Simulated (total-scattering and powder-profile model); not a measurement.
# Small-angle scattering by a nanoparticle of Cs₃CdBr₅

A sphere 2 nm across, with 97 atoms, was cut from crystalline Cs₃CdBr₅, and its scattering of X-rays was summed over all pairs of atoms. It lies in vacuum.

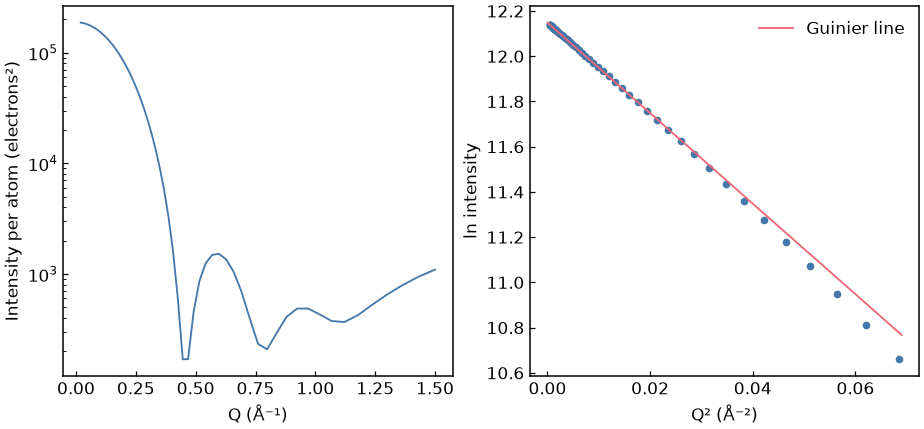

At small Q the intensity follows exp(−Q²R_g²/3). The slope of ln I against Q² is −20.0 Å², so R_g = √(3 × 20.0) = 7.7 Å; the atoms' positions give 7.6 Å. For a smooth sphere R_g = √(3/5) R, 7.7 Å for the radius of 10 Å. The first minimum, at 0.46 Å⁻¹, tells the size too: a sphere has it where QR = 4.49, so R = 9.8 Å.

Values given without a source come from calculations.

Measured cost of a run of the study that this comes from (pymatgen, X-ray powder pattern, Cs3CdBr5): 1.3 s on 1 thread of Arm Neoverse V2, shared host.
